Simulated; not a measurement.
## Run report: CHClSi, single-point calculation

CHClSi, computed with RKS PBE-D4/def2-TZVPP.

The geometry comes from this level: PBE0-D4/def2-TZVP.

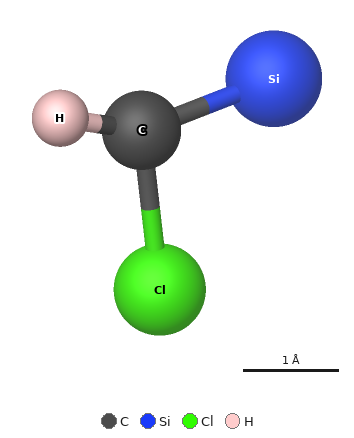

Figure 1. The input geometry (ball-and-stick view, seen at a tilt). Bond lengths as drawn: C–Cl 1.81 Å, C–H 1.08 Å and C–Si 1.71 Å.

## Results in brief

- outcome: converged
- total energy: −21441.5906 eV
- mean-field energy: −21441.4918 eV
- dispersion energy: −0.0988 eV
- SCF solution under orbital rotations: stable
- hardware: 2 threads of Arm Neoverse V2, 23 GiB of memory available, shared host
- wall time: 0.95 s (CPU time 1.7 s)
- peak memory: 0.13 GiB

## Input file
```yaml
crystal:
  periodic: [false, false, false]
  atoms:
    - {symbol: C, position_ang: [0.472288, -1.168013, -0.103085]}
    - {symbol: Si, position_ang: [-0.878551, -0.123101, -0.078768]}
    - {symbol: Cl, position_ang: [-0.571216, -2.613647, -0.394933]}
    - {symbol: H, position_ang: [1.525699, -1.391731, -0.040356]}
basis:
  gaussian: {orbitals: def2-TZVPP}
hamiltonian: {xc: pbe, dispersion: d4}
```

Launched with:
```bash
dft run in.yaml --threads 2 --pin off --events-out ev --progress --plain --max-ram 4352MiB
```

## What the program printed
```
Functional definition: PBE
  name "PBE"
  cite "Perdew, Burke & Ernzerhof, Phys. Rev. Lett. 77, 3865 (1996) doi:10.1103/PhysRevLett.77.3865"
  parent pbe
  parameter kappa = 0.804
  parameter beta = 0.06672455060314922
  exchange = pbe_x(kappa = kappa, mu = beta*pi^2/3)
  correlation = pbe_c(beta = beta)
821 factors; their error is unknown
mean field evaluation 1: about -21429.5442 eV, gradient 7.0e1 eV
mean field evaluation 2: about -21359.1070 eV, gradient 1.3e2 eV
mean field evaluation 4: about -21439.4585 eV, gradient 2.5e1 eV
mean field evaluation 8: about -21441.5206 eV, gradient 2.2e-1 eV
mean field evaluation 16: about -21441.4918 eV, gradient 1.6e-4 eV
mean field -21441.49179477 eV, -787.9602898925 hartree, gradient 7.9e-6 eV, S^2 0.000000; 0 other end points of the search recorded, 0 dependent functions left out
reference -21441.49182418 eV, -787.9602909736 hartree; 19, 19 occupied and 110, 110 virtual orbitals, 821 factors
Total energy: -21441.59058688 eV, -787.9639204357 hartree
```
